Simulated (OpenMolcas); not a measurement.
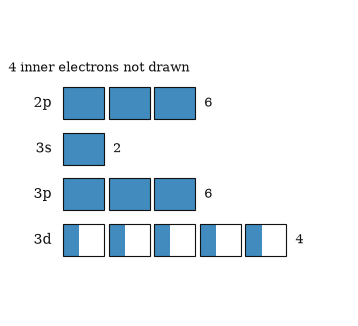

*The outer shells of the leading configuration of the lowest level: a box for each of the 2l + 1 orbitals, shaded by the share of the shell that is filled, with the electron count at the right.*

## Multiconfigurational calculation for Co⁵⁺

System: Co⁵⁺.
Method: state-averaged SS-CASPT2, IPEA shift 0.25, imaginary shift 0.1 hartree, closed shells 3s 3p correlated, active space 4 electrons in the shell 3d, basis ANO-L-VDZP, non-relativistic scalar Hamiltonian, spin-orbit coupling by RASSI with atomic mean-field integrals (OpenMolcas).

### Input
```
&GATEWAY
Coord
1

Co 0.0 0.0 0.0
Basis=ANO-L-VDZP
Group=XYZ
NoMove
AngMom=0.0 0.0 0.0
AMFI
&SEWARD
&RASSCF
FileOrb=start.orb
Symmetry=1
Spin=5
nActEl=4 0 0
Inactive=3 6
Ras2=5 0
CIRoot=5 5 1
SDav=5
CIMx=300
Iter=120 100
PrWF=0.3
OrbListing=Nothing
MaxOrb=0
Atom
>>> COPY $Project.JobIph JOB001
&RASSCF
FileOrb=start.orb
Symmetry=1
Spin=3
nActEl=4 0 0
Inactive=3 6
Ras2=5 0
CIRoot=45 45 1
SDav=45
CIMx=300
Iter=120 100
PrWF=0.3
OrbListing=Nothing
MaxOrb=0
Atom
>>> COPY $Project.JobIph JOB002
&RASSCF
FileOrb=start.orb
Symmetry=1
Spin=1
nActEl=4 0 0
Inactive=3 6
Ras2=5 0
CIRoot=50 50 1
SDav=50
CIMx=300
Iter=120 100
PrWF=0.3
OrbListing=Nothing
MaxOrb=0
Atom
>>> COPY $Project.JobIph JOB003
&RASSI
NrOfJobIphs=3 5 30 22
1 2 3 4 5
1 2 3 4 5 6 7 8 9 10 11 12 13 14 15 16 17 18 19 20 21 22 23 24 25 26 27
28 29 30
1 2 3 4 5 6 7 8 9 10 11 12 13 14 15 16 17 18 19 20 21 22
IphNames
JOB001
JOB002
JOB003
EJob
SpinOrbit
DIPRint=1.0
SOCoupling=1000.0
Subsets=2
MEES
Property=10
'ANGMOM' 1 'ANGMOM' 2 'ANGMOM' 3 'MLTPL  1' 1 'MLTPL  1' 2 'MLTPL  1' 3
'AMFI' 1 'AMFI' 2 'AMFI' 3 'MLTPL  2' 6
SOProperty=3
'ANGMOM' 1 'ANGMOM' 2 'ANGMOM' 3
>>> COPY JOB001 $Project.JobIph
&CASPT2
Multistate=5 1 2 3 4 5
Frozen=2 3
IPEA=0.25
Imaginary=0.1
MaxIter=60
WThr=0.0 0.3 0.05
PrWF=0.5
NoMix
>>> COPY JOB002 $Project.JobIph
&CASPT2
Multistate=30 1 2 3 4 5 6 7 8 9 10 11 12 13 14 15 16 17 18 19 20 21 22
23 24 25 26 27 28 29 30
Frozen=2 3
IPEA=0.25
Imaginary=0.1
MaxIter=60
WThr=0.0 0.3 0.05
PrWF=0.5
NoMix
>>> COPY JOB003 $Project.JobIph
&CASPT2
Multistate=22 1 2 3 4 5 6 7 8 9 10 11 12 13 14 15 16 17 18 19 20 21 22
Frozen=2 3
IPEA=0.25
Imaginary=0.1
MaxIter=60
WThr=0.0 0.3 0.05
PrWF=0.5
NoMix
```

The file start.orb holds starting orbitals from an earlier step. A driver script formed the levels outside the program, from RASSI's spin-orbit matrix and the CASPT2 energies (for multi-state variants, the effective Hamiltonian), averaged over the components of each term or state. The log and the time are those of the CASPT2 step.

Run as:
```bash
OMP_NUM_THREADS=1 MOLCAS_MEM=2252 MOLCAS_PROJECT=a pymolcas a.inp > a.log  # once for each step of the input, in one work folder
```

### The program's output (extracts)
```
--- CASPT2 ---
Orbital specifications:
      -----------------------

      Symmetry species                           1   2
                                                ag  au
      Frozen orbitals                            2   3
      Inactive orbitals                          1   3
      Active orbitals                            5   0
      Secondary orbitals                         7  13
      Deleted orbitals                           0   0
      Number of basis functions                 15  19
Type of calculation                        MS-CASPT2
      Fock operator                              state-specific
      IPEA shift                                 0.25
      Real shift                                 0.00
      Imaginary shift                            0.10
      The input orbitals will be transformed to quasi-canonical
Reference energy:       -1374.6006432633
      E2 (Non-variational):      -0.1603899034
      Shift correction:          -0.0000308426
      E2 (Variational):          -0.1604207460
      Total energy:           -1374.7610640093
      Residual norm:              0.0000005146
      Reference weight:           0.97866
      Contributions to the CASPT2 correlation energy
      Active & Virtual Only:         -0.0141951626
      One Inactive Excited:          -0.0790620246
      Two Inactive Excited:          -0.0671327162
Reference energy:       -1374.6006432633
      E2 (Non-variational):      -0.1604604374
      Shift correction:          -0.0000309387
      E2 (Variational):          -0.1604913760
      Total energy:           -1374.7611346393
      Residual norm:              0.0000004919
      Reference weight:           0.97864
      Contributions to the CASPT2 correlation energy
      Active & Virtual Only:         -0.0141951270
      One Inactive Excited:          -0.0791340964
      Two Inactive Excited:          -0.0671312140
::    CASPT2 Root  1     Total energy:  -1374.76106401
::    CASPT2 Root  2     Total energy:  -1374.76113464
::    CASPT2 Root  3     Total energy:  -1374.76113465
::    CASPT2 Root  4     Total energy:  -1374.76113472
::    CASPT2 Root  5     Total energy:  -1374.76113471
::    MS-CASPT2 Root  1     Total energy:  -1374.76113619
::    MS-CASPT2 Root  2     Total energy:  -1374.76113472
::    MS-CASPT2 Root  3     Total energy:  -1374.76113455
::    MS-CASPT2 Root  4     Total energy:  -1374.76113328
::    MS-CASPT2 Root  5     Total energy:  -1374.76106400
--- CASPT2 ---
Orbital specifications:
      -----------------------

      Symmetry species                           1   2
                                                ag  au
      Frozen orbitals                            2   3
      Inactive orbitals                          1   3
      Active orbitals                            5   0
      Secondary orbitals                         7  13
      Deleted orbitals                           0   0
      Number of basis functions                 15  19
Type of calculation                        MS-CASPT2
      Fock operator                              state-specific
      IPEA shift                                 0.25
      Real shift                                 0.00
      Imaginary shift                            0.10
      The input orbitals will be transformed to quasi-canonical
Reference energy:       -1374.4723980692
      E2 (Non-variational):      -0.1594944559
      Shift correction:          -0.0000307283
      E2 (Variational):          -0.1595251841
      Total energy:           -1374.6319232533
      Residual norm:              0.0000002814
      Reference weight:           0.97879
      Contributions to the CASPT2 correlation energy
      Active & Virtual Only:         -0.0122040536
      One Inactive Excited:          -0.0863288100
      Two Inactive Excited:          -0.0609615923
Reference energy:       -1374.4723980692
      E2 (Non-variational):      -0.1595013283
      Shift correction:          -0.0000307303
      E2 (Variational):          -0.1595320586
      Total energy:           -1374.6319301278
      Residual norm:              0.0000002805
      Reference weight:           0.97879
      Contributions to the CASPT2 correlation energy
      Active & Virtual Only:         -0.0121980294
      One Inactive Excited:          -0.0863085284
      Two Inactive Excited:          -0.0609947705
::    CASPT2 Root  1     Total energy:  -1374.63192325
::    CASPT2 Root  2     Total energy:  -1374.63193013
::    CASPT2 Root  3     Total energy:  -1374.63199904
::    CASPT2 Root  4     Total energy:  -1374.63199098
::    CASPT2 Root  5     Total energy:  -1374.63194907
::    CASPT2 Root  6     Total energy:  -1374.63200078
::    CASPT2 Root  7     Total energy:  -1374.63196608
::    CASPT2 Root  8     Total energy:  -1374.63198329
::    CASPT2 Root  9     Total energy:  -1374.63203165
::    CASPT2 Root 10     Total energy:  -1374.63202773
::    CASPT2 Root 11     Total energy:  -1374.63208342
::    CASPT2 Root 12     Total energy:  -1374.63301894
::    CASPT2 Root 13     Total energy:  -1374.63301719
::    CASPT2 Root 14     Total energy:  -1374.63301637
::    CASPT2 Root 15     Total energy:  -1374.62519614
::    CASPT2 Root 16     Total energy:  -1374.62511189
::    CASPT2 Root 17     Total energy:  -1374.62501853
::    CASPT2 Root 18     Total energy:  -1374.62509754
::    CASPT2 Root 19     Total energy:  -1374.62496809
::    CASPT2 Root 20     Total energy:  -1374.62483978
::    CASPT2 Root 21     Total energy:  -1374.62503673
::    CASPT2 Root 22     Total energy:  -1374.60736802
::    CASPT2 Root 23     Total energy:  -1374.60744087
::    CASPT2 Root 24     Total energy:  -1374.60737672
::    CASPT2 Root 25     Total energy:  -1374.60739646
::    CASPT2 Root 26     Total energy:  -1374.60744835
::    CASPT2 Root 27     Total energy:  -1374.60727031
::    CASPT2 Root 28     Total energy:  -1374.60731042
::    CASPT2 Root 29     Total energy:  -1374.60733734
::    CASPT2 Root 30     Total energy:  -1374.60746901
--- CASPT2 ---
Orbital specifications:
      -----------------------

      Symmetry species                           1   2
                                                ag  au
      Frozen orbitals                            2   3
      Inactive orbitals                          1   3
      Active orbitals                            5   0
      Secondary orbitals                         7  13
      Deleted orbitals                           0   0
      Number of basis functions                 15  19
Type of calculation                        MS-CASPT2
      Fock operator                              state-specific
      IPEA shift                                 0.25
      Real shift                                 0.00
      Imaginary shift                            0.10
      The input orbitals will be transformed to quasi-canonical
Reference energy:       -1374.4083591077
      E2 (Non-variational):      -0.1592426558
      Shift correction:          -0.0000302830
      E2 (Variational):          -0.1592729388
      Total energy:           -1374.5676320465
      Residual norm:              0.0000002070
      Reference weight:           0.97893
      Contributions to the CASPT2 correlation energy
      Active & Virtual Only:         -0.0109688943
      One Inactive Excited:          -0.0909717994
      Two Inactive Excited:          -0.0573019620
Reference energy:       -1374.4083591077
      E2 (Non-variational):      -0.1591117569
      Shift correction:          -0.0000302141
      E2 (Variational):          -0.1591419711
      Total energy:           -1374.5675010788
      Residual norm:              0.0000002042
      Reference weight:           0.97896
      Contributions to the CASPT2 correlation energy
      Active & Virtual Only:         -0.0109492096
      One Inactive Excited:          -0.0908811879
      Two Inactive Excited:          -0.0572813594
::    CASPT2 Root  1     Total energy:  -1374.56763205
::    CASPT2 Root  2     Total energy:  -1374.56750108
::    CASPT2 Root  3     Total energy:  -1374.56732808
::    CASPT2 Root  4     Total energy:  -1374.56717691
::    CASPT2 Root  5     Total energy:  -1374.56743102
::    CASPT2 Root  6     Total energy:  -1374.56747593
::    CASPT2 Root  7     Total energy:  -1374.56844809
::    CASPT2 Root  8     Total energy:  -1374.56768282
::    CASPT2 Root  9     Total energy:  -1374.56728866
::    CASPT2 Root 10     Total energy:  -1374.56747879
::    CASPT2 Root 11     Total energy:  -1374.56744090
::    CASPT2 Root 12     Total energy:  -1374.56786336
::    CASPT2 Root 13     Total energy:  -1374.56797006
::    CASPT2 Root 14     Total energy:  -1374.57537470
::    CASPT2 Root 15     Total energy:  -1374.57511438
::    CASPT2 Root 16     Total energy:  -1374.57475778
::    CASPT2 Root 17     Total energy:  -1374.57494968
::    CASPT2 Root 18     Total energy:  -1374.57564049
::    CASPT2 Root 19     Total energy:  -1374.57519450
::    CASPT2 Root 20     Total energy:  -1374.57488404
::    CASPT2 Root 21     Total energy:  -1374.57517349
::    CASPT2 Root 22     Total energy:  -1374.57480433
::    MS-CASPT2 Root  1     Total energy:  -1374.57662312
::    MS-CASPT2 Root  2     Total energy:  -1374.57615087
::    MS-CASPT2 Root  3     Total energy:  -1374.57571169
::    MS-CASPT2 Root  4     Total energy:  -1374.57549439
::    MS-CASPT2 Root  5     Total energy:  -1374.57538513
::    MS-CASPT2 Root  6     Total energy:  -1374.57534077
::    MS-CASPT2 Root  7     Total energy:  -1374.57525055
::    MS-CASPT2 Root  8     Total energy:  -1374.57503793
```

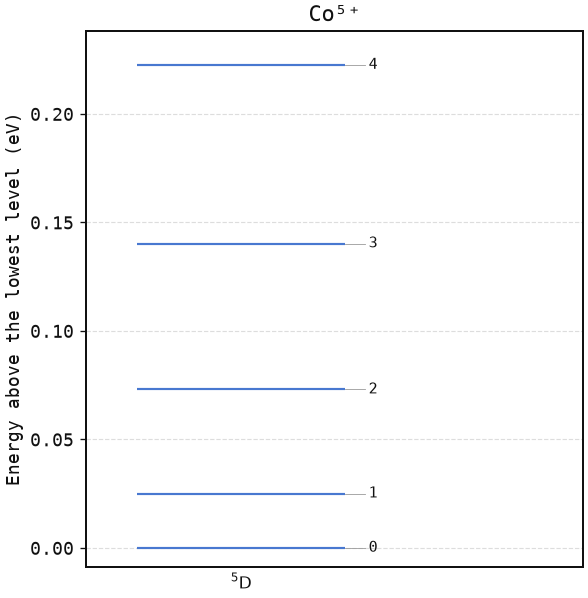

*Level diagram of Co⁵⁺.*

The lowest level is 3d⁴ ⁵D₀. The first excited level, 3d⁴ ⁵D₁, lies at 0.0250 eV. The ground term spreads over 0.223 eV in the order J = 0, 1, 2, 3, 4, a normal multiplet. All levels drawn have even parity, so no electric dipole line joins them. The leading LS term holds 100 % of a level on average. Spin-orbit coupling puts the ground level 0.143 eV below the lowest spin-free term.

```
Configuration  Level   E (eV)
          3d⁴    ⁵D₀        0
          3d⁴    ⁵D₁  0.02502
          3d⁴    ⁵D₂  0.07297
          3d⁴    ⁵D₃   0.1402
          3d⁴    ⁵D₄   0.2225
```

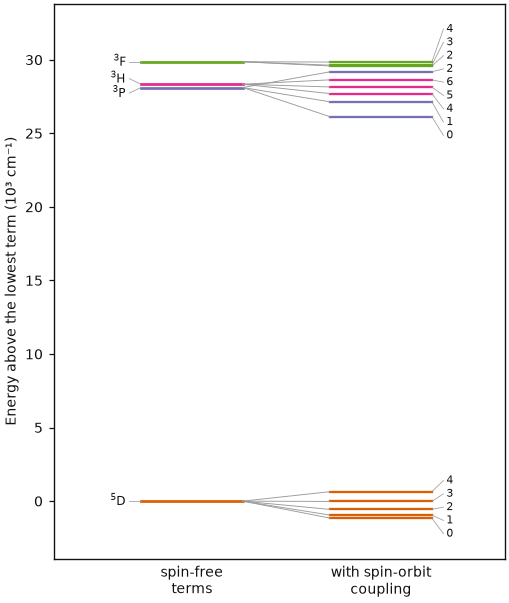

*Terms of Co⁵⁺ (cobalt, Z = 27) without and with spin-orbit coupling; numbers at the right are J.*

⁵D (at 0) splits over 1,790 cm⁻¹ into J = 0, 1, 2, 3, 4 from the bottom up (normal); ³P (at 28,100 cm⁻¹) splits over 3,050 cm⁻¹ into J = 0, 1, 2 from the bottom up (normal); ³H (at 28,300 cm⁻¹) splits over 935 cm⁻¹ into J = 4, 5, 6 from the bottom up (normal); ³F (at 29,900 cm⁻¹) splits over 267 cm⁻¹ into J = 2, 3, 4 from the bottom up (normal). The ground level lies 1,150 cm⁻¹ below the lowest term.

### Results in brief

```tsv
quantity	value
outcome	converged; degenerate states are split by up to 279 cm⁻¹
lowest level	3d⁴ ⁵D₀
first excited level	3d⁴ ⁵D₁, 202 cm⁻¹ (measured: 204)
energy of the lowest spin-free term	−1374.76112 hartree
energy of the lowest spin-orbit level	−1374.76637 hartree
CASPT2 correlation energy	−0.1605 hartree
largest spread among components of a term	279.0 cm⁻¹
lowest reference weight	0.975
hardware	1 thread of Arm Neoverse V1, 112 GiB of memory available, shared host
wall time	5.6 s
```

### Remarks

The components of ¹I, which symmetry makes degenerate, are split by 279 cm⁻¹ in CASPT2, and those of 2 more by over 50 cm⁻¹. This is an artefact; the levels of such states rest on averages and are uncertain by about as much. The run is of multi-state type; this report uses its single-state energies. To bear in mind: small basis contracted for the neutral atom, rough for a high charge; only configurations of the active space are included; spin-free states above about 46,000 cm⁻¹ are left out of the spin-orbit step.
